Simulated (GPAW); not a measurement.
# Core-hole calculation of the Cu K edge in CrCuO2 (R-3m)

Aim: the dependence of the Cu K near-edge features of CrCuO2 (R-3m) on volume.

Calculated with GPAW 26.7.0; X-ray absorption from dipole matrix elements to empty bands, plane-wave PAW LDA+U.

## (1) Starting point

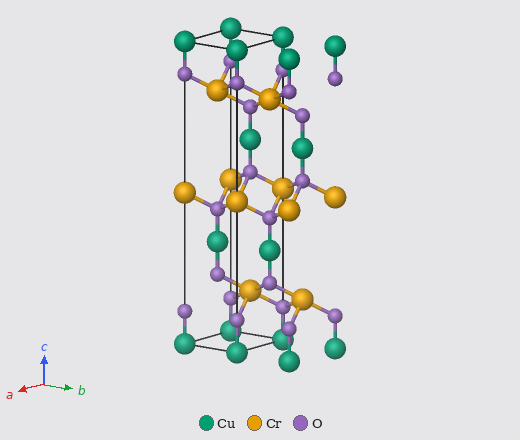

The cell as given, from a free direction (copper teal, chromium orange, oxygen purple). 1×2×1 cells are drawn. This picture shows the conventional cell, with its axes. Some periodic images of atoms are drawn too.

## (2) The field without a hole

A plain self-consistent run shows whether there is a gap and which moments survive; both decide the set-up of the core-hole run.

The input, scf.py:

```python
import numpy as np
from ase import Atoms
from ase.parallel import parprint, paropen
from gpaw import GPAW, PW, FermiDirac, Mixer, MixerDif, setup_paths
from gpaw.test import gen
setup_paths.insert(0, '.')
gen('Cu', name='nch1s', xcname='LDA', corehole=(1, 0, 0), write_xml=True)
from gpaw.mpi import world
world.barrier()

atoms = Atoms('CuCrO2',
    cell=[[1.4867, 0.85834665, 5.7],
     [-1.4867, 0.85834665, 5.7],
     [0, -1.71669329, 5.7]],
    scaled_positions=[[0, 0, 0],
     [0.5, 0.5, 0.5],
     [0.89208, 0.89208, 0.89208],
     [0.10792, 0.10792, 0.10792]],
    magmoms=[1.0, -3.0, 0.0, 0.0],
    pbc=True)
atoms.calc = calc = GPAW(legacy_gpaw=True, mode=PW(500), xc='LDA', setups={'Cr': ':d,3.7', 'Cu': ':d,5', 0: 'nch1s:d,5'},
    kpts={'size': (10, 10, 10), 'gamma': True}, occupations=FermiDirac(0.05),
    charge=0, mixer=MixerDif(0.05, 8, 50), maxiter=150,
    convergence={'density': 0.0001}, txt='scf.txt')
energy = atoms.get_potential_energy() + calc.get_reference_energy()
ef = calc.get_fermi_level()
out = dict(energy=energy, fermi=ef, forces=atoms.get_forces().tolist(), magmoms=atoms.get_magnetic_moments().tolist())
parprint(f'all-electron energy {energy:.4f} eV, Fermi level {ef:.4f} eV')
ev = np.array([[calc.get_eigenvalues(k, s) for k in range(len(calc.get_ibz_k_points()))] for s in range(calc.get_number_of_spins())])
out['homo'], out['lumo'], out['counts'] = ev[ev < ef].max(), ev[ev > ef].min(), sorted(set((ev < ef).sum((0, 2)).tolist()))
out['filled'] = (ev[:, 0] < ef).sum(1).tolist()
import json
with paropen('out.json', 'w') as f:
    json.dump(out, f)
```

Command:

```bash
$ OMP_NUM_THREADS=1 mpirun -n 2 gpaw python scf.py
```

Numbers of over 12 decimals in the logs are rounded to 6 here.

What it wrote:

```text
Input parameters:
  convergence: {density: 0.0001}
  kpts: {gamma: True,
         size: (10, 10, 10)}
  maxiter: 150
  mixer: {backend: pulay,
          beta: 0.05,
          method: difference,
          nmaxold: 8,
          weight: 50}
  mode: {ecut: 500.0,
         name: pw}
  occupations: {fixmagmom: False,
                name: fermi-dirac,
                width: 0.05}
  setups: {0: nch1s:d,5,
           Cr: :d,3.7,
           Cu: :d,5}

Initialize ...

[... PAW data sets ...]

Reference energy: -77533.596551  # eV

Spin-polarized calculation.
Initial magnetic moment: -2.000000

[... convergence settings ...]
Symmetries present (total): 4
  [... symmetry matrices ...]

1000 k-points: 10 x 10 x 10 Monkhorst-Pack grid + [1/20,1/20,1/20]
282 k-points in the irreducible part of the Brillouin zone
       k-points in crystal coordinates                weights
   0:     0.00000000    0.00000000    0.00000000          1/1000
   1:     0.00000000    0.00000000    0.10000000          2/1000
   2:     0.00000000    0.00000000    0.20000000          2/1000
   3:     0.00000000    0.00000000    0.30000000          2/1000
   4:     0.00000000    0.00000000    0.40000000          2/1000
   5:     0.00000000    0.00000000    0.50000000          1/1000
   6:     0.10000000   -0.10000000    0.00000000          2/1000
   7:     0.10000000   -0.10000000    0.10000000          4/1000
   8:     0.10000000   -0.10000000    0.20000000          4/1000
   9:     0.10000000   -0.10000000    0.30000000          4/1000
          ...
 281:     0.50000000    0.50000000    0.50000000          1/1000

Wave functions: Plane wave expansion
  Cutoff energy: 500.000 eV
  Number of coefficients (min, max): 1094, 1140
  Pulay-stress correction: 0.000000 eV/Ang^3 (de/decut=0.000000)
  Using FFTW library
  Wavefunction extrapolation:
    Improved wavefunction reuse through dual PAW basis

Occupation numbers: Fermi-Dirac:
  width: 0.0500  # eV

Eigensolver
   Davidson(niter=2)

Densities:
  Coarse grid: 32*32*32 grid
  Fine grid: 64*64*64 grid
  Total Charge: 0.000000

Density mixing:
  Method: difference
  Backend: pulay
  Linear mixing parameter: 0.05
  old densities: 8
  Width of damping distribution: 1.1
  Damping of long wavelength oscillations: 50

[... Hamiltonian set-up ...]
Number of atoms: 4
Number of atomic orbitals: 26
Number of bands in calculation: 23
Number of valence electrons: 29
Bands to converge: occupied

... initialized

Initializing position-dependent things.

Density initialized from atomic densities
Creating initial wave functions:
  23 bands from LCAO basis set

       O

       Cr

       O

       Cu

Atomic positions and initial magnetic moments

Positions:
   0 Cu     0.000000    0.000000    0.000000    ( 0.0000,  0.0000,  1.0000)
   1 Cr     0.000000    0.000000    8.550000    ( 0.0000,  0.0000, -3.0000)
   2 O      0.000000    0.000000   15.254568    ( 0.0000,  0.0000,  0.0000)
   3 O     -0.000000    0.000000    1.845432    ( 0.0000,  0.0000,  0.0000)

Unit cell:
           periodic     x           y           z      points  spacing
  1. axis:    yes    1.486700    0.858347    5.700000    32     0.0796
  2. axis:    yes   -1.486700    0.858347    5.700000    32     0.0796
  3. axis:    yes    0.000000   -1.716693    5.700000    32     0.0796

  Lengths:   5.952901   5.952901   5.952901
  Angles:   28.924700  28.924700  28.924700

Effective grid spacing dv^(1/3) = 0.1100

iter:   1   -30.967302                   -1.9946
iter:   2   -30.830140   -0.90  -1.10    -2.9483
iter:   3   -30.758329   -1.42  -1.14    -2.9859
iter:   4   -30.254480   -0.71  -1.19    -3.0012
iter:   5   -30.425765   -1.73  -1.57    -3.0004
iter:   6   -30.515647   -2.38  -1.40    -3.0002
iter:   7   -30.326782   -1.28  -1.52    -3.0000
iter:   8   -30.328932   -2.76  -1.96    -3.0000
iter:   9   -30.318256c  -3.08  -2.23    -3.0000
iter:  10   -30.315925c  -3.26  -2.63    -3.0000
iter:  11   -30.317987c  -3.74  -2.77    -3.0000
iter:  12   -30.317252c  -3.69  -2.92    -3.0000
iter:  13   -30.317594c  -4.30  -3.27    -3.0000
iter:  14   -30.317333c  -4.43  -3.32    -3.0000
iter:  15   -30.317325c  -5.11  -4.09c   -3.0000
iter:  16   -30.317330c  -5.41  -4.15c   -3.0000
iter:  17   -30.317327c  -5.75  -4.00    -3.0000
iter:  18   -30.317327c  -6.03  -4.29c   -3.0000
iter:  19   -30.317328c  -6.25  -4.88c   -3.0000
iter:  20   -30.317328c  -6.49  -4.80c   -3.0000
iter:  21   -30.317329c  -6.83  -4.83c   -3.0000
iter:  22   -30.317329c  -7.09  -4.82c   -3.0000
iter:  23   -30.317329c  -7.36  -4.79c   -3.0000
iter:  24   -30.317329c  -7.50c -4.78c   -3.0000

Converged after 24 iterations.

Dipole moment: (0.000000, 0.000000, -0.000000) |e|*Ang

Total magnetic moment: (0.000000, 0.000000, -3.000000)
Local magnetic moments:
   0 Cu ( 0.000000,  0.000000, -0.009194)
   1 Cr ( 0.000000,  0.000000, -2.868628)
   2 O  ( 0.000000,  0.000000,  0.025348)
   3 O  ( 0.000000,  0.000000,  0.025348)

Energy contributions relative to reference atoms: (reference = -77533.596551)

Kinetic:        +19.802323
Potential:      -23.839959
External:        +0.000000
XC:             -26.427173
Entropy (-ST):   -0.000000
Local:           +0.147481
SIC:             +0.000000
--------------------------
Free energy:    -30.317329
Extrapolated:   -30.317329

Spin contamination: 0.090091 electrons
Showing only first 2 kpts
                      Up                     Down
 Kpt  Band  Eigenvalues  Occupancy  Eigenvalues  Occupancy
  0    12      3.66068    1.00000      3.57438    1.00000
  0    13      7.98690    0.00000      3.58101    1.00000
  0    14      9.43383    0.00000      3.66831    1.00000
  0    15      9.43430    0.00000      3.66837    1.00000

  1    12      3.72499    1.00000      3.39155    1.00000
  1    13      8.13542    0.00000      3.41036    1.00000
  1    14      9.40109    0.00000      3.82670    1.00000
  1    15      9.59957    0.00000      4.04966    1.00000

Fermi level: 6.52657

Gap: 2.078 eV
Transition (v -> c):
  (s=1, k=248, n=15, [0.50, 0.20, -0.20]) -> (s=1, k=198, n=16, [0.40, 0.10, 0.40])
Direct/indirect transitions are different
Direct gap: 2.756 eV
Transition at: (s=1, k=245, n=15, [0.50, 0.10, 0.50])

Forces in eV/Ang:
  0 Cu    0.00000    0.00000    0.00000
  1 Cr    0.00000    0.00000    0.00000
  2 O     0.00000   -0.00443    0.19244
  3 O     0.00000    0.00443   -0.19244
Scalar-relativistic atomic LDA calculation for Cu (Copper, Z=29)
Core hole in 1s state (1s occupation: 2.0)
600 radial gridpoints.
|------------------------------------------------|
|------------------------------------------------|
[... the atom generator's iteration count ...]

Energy contributions:
-------------------------
Kinetic:    +1675.285700
XC:           -64.895881
Potential:  -3262.312180
-------------------------
Total:      -1651.922361

state      eigenvalue         ekin         rmax
-----------------------------------------------
1s^2.0 :  -324.467727   418.664247        0.034
2s^2.0 :   -38.956231    78.634526        0.197
2p^6.0 :   -33.679353    76.825479        0.158
3s^2.0 :    -4.193271    17.288793        0.614
3p^6.0 :    -2.647366    15.189343        0.619
3d^10.0:    -0.195673     9.285239        0.600
4s^1.0 :    -0.178486     1.169252        2.257
4p^0.0 :    -0.028757     0.396770        3.504
-----------------------------------------------
(units: Bohr and Hartree)

Generating PAW setup
Kinetic energy of the core from tauc = 1596.294566
Cutoffs:
rc(s)=2.200
rc(p)=2.200
rc(d)=2.000
rc(vbar)=1.800
rc(comp)=2.000
rc(nct)=2.200

Kinetic energy of the core states: 1581.264061
Charge: 0.0
Core electrons: 18.0
Valence electrons: 11.0
Pseudo-core charge: 0.387458
Shape function alpha=2.500
Pseudo-electron charge 4.216968
state    eigenvalue         norm
--------------------------------
4s(1) :    -0.178486     1.057125
*s    :     0.821514
4p(0) :    -0.028757     1.001617
*p    :     0.971243
3d(10):    -0.195673     0.277238
*d    :     0.804327
--------------------------------

Diagonalizing with gridspacing h=0.050

state   all-electron     PAW
-------------------------------
4s:      -0.178486    -0.178572
4p:      -0.028757    -0.028678
3d:      -0.195673    -0.196155
*f:                    0.071609
-------------------------------
all-electron energy -77563.9139 eV, Fermi level 6.5266 eV
```

Wall time 7.7 min (2 MPI ranks of Arm Neoverse V1, shared host); peak memory 0.63 GiB; 15 min of CPU time.

The mesh shows a gap of 2.08 eV, so the hole is first treated in a charged cell, without the excited electron.

Site moments (μB): -0.01, -2.87, 0.03, 0.03.

## (3) Supercell without a hole, the energy reference

The photon energy needs a difference of total energies, so the cell and mesh of the coming hole run are first run without a hole.

Changes to scf.py since step 2:

```diff
@@ -10,14 +10,26 @@
 
-atoms = Atoms('CuCrO2',
-    cell=[[1.4867, 0.85834665, 5.7],
-     [-1.4867, 0.85834665, 5.7],
-     [0, -1.71669329, 5.7]],
+atoms = Atoms('Cu4Cr4O8',
+    cell=[[-2.9734, 5.15007987, 0],
+     [-2.9734, -5.15007987, 0],
+     [0, 3.43338658, 5.7]],
     scaled_positions=[[0, 0, 0],
+     [0, 0.5, 0],
+     [0.5, 0.5, 0],
+     [0.5, 0, 0],
      [0.5, 0.5, 0.5],
-     [0.89208, 0.89208, 0.89208],
-     [0.10792, 0.10792, 0.10792]],
-    magmoms=[1.0, -3.0, 0.0, 0.0],
+     [0.5, 0, 0.5],
+     [0, 0, 0.5],
+     [0, 0.5, 0.5],
+     [0.10792, 0.89208, 0.67624],
+     [0.10792, 0.39208, 0.67624],
+     [0.60792, 0.39208, 0.67624],
+     [0.60792, 0.89208, 0.67624],
+     [0.89208, 0.10792, 0.32376],
+     [0.89208, 0.60792, 0.32376],
+     [0.39208, 0.60792, 0.32376],
+     [0.39208, 0.10792, 0.32376]],
+    magmoms=[1.0, 1.0, 1.0, 1.0, -3.0, -3.0, -3.0, -3.0, 0.0, 0.0, 0.0, 0.0, 0.0, 0.0, 0.0, 0.0],
     pbc=True)
 atoms.calc = calc = GPAW(legacy_gpaw=True, mode=PW(500), xc='LDA', setups={'Cr': ':d,3.7', 'Cu': ':d,5', 0: 'nch1s:d,5'},
-    kpts={'size': (10, 10, 10), 'gamma': True}, occupations=FermiDirac(0.05),
+    kpts={'size': (3, 3, 3), 'gamma': True}, occupations=FermiDirac(0.02),
     charge=0, mixer=MixerDif(0.05, 8, 50), maxiter=150,
```

What it wrote:

```text
Input parameters:
  convergence: {density: 0.0001}
  kpts: {gamma: True,
         size: (3, 3, 3)}
  maxiter: 150
  mixer: {backend: pulay,
          beta: 0.05,
          method: difference,
          nmaxold: 8,
          weight: 50}
  mode: {ecut: 500.0,
         name: pw}
  occupations: {fixmagmom: False,
                name: fermi-dirac,
                width: 0.02}
  setups: {0: nch1s:d,5,
           Cr: :d,3.7,
[...]
*s    :     0.821514
4p(0) :    -0.028757     1.001617
*p    :     0.971243
3d(10):    -0.195673     0.277238
*d    :     0.804327
--------------------------------

Diagonalizing with gridspacing h=0.050

state   all-electron     PAW
-------------------------------
4s:      -0.178486    -0.178572
4p:      -0.028757    -0.028678
3d:      -0.195673    -0.196155
*f:                    0.071609
-------------------------------
all-electron energy -310255.6577 eV, Fermi level 6.0937 eV
[key lines of the parts left out:]
Converged after 34 iterations.
Dipole moment: (0.000000, -0.000000, 0.000000) |e|*Ang
Free energy:   -121.271468
Fermi level: 6.09373
```

Elapsed: 3.7 min, on 2 MPI ranks; peak memory 0.54 GiB; 7.5 min of CPU time.

Reference energy: -310255.658 eV with the cores included.

(Continued in part 2 of 3.)

[Banner, clock and machine lines of the logs are left out without a mark of their own.]

[Logs are printed without paths, hosts, clocks, repeated set-up lines and the standing remarks that a program may print on its own settings, such as how far it seeks lower states.]

[Hosts, paths, dates, database ids (printed as entryN), source tags and the programs' standing remarks are cut or masked in the printed files.]

[Lists of maxima count a maximum above −3 eV only where it reaches 4 % of the highest in the window and stands out from its surroundings by 2 % of it (1.5 % where it reaches 55 %); shoulders and weaker maxima are passed over, and of the rest the first, up to two pre-edge ones and the few strongest are named.]
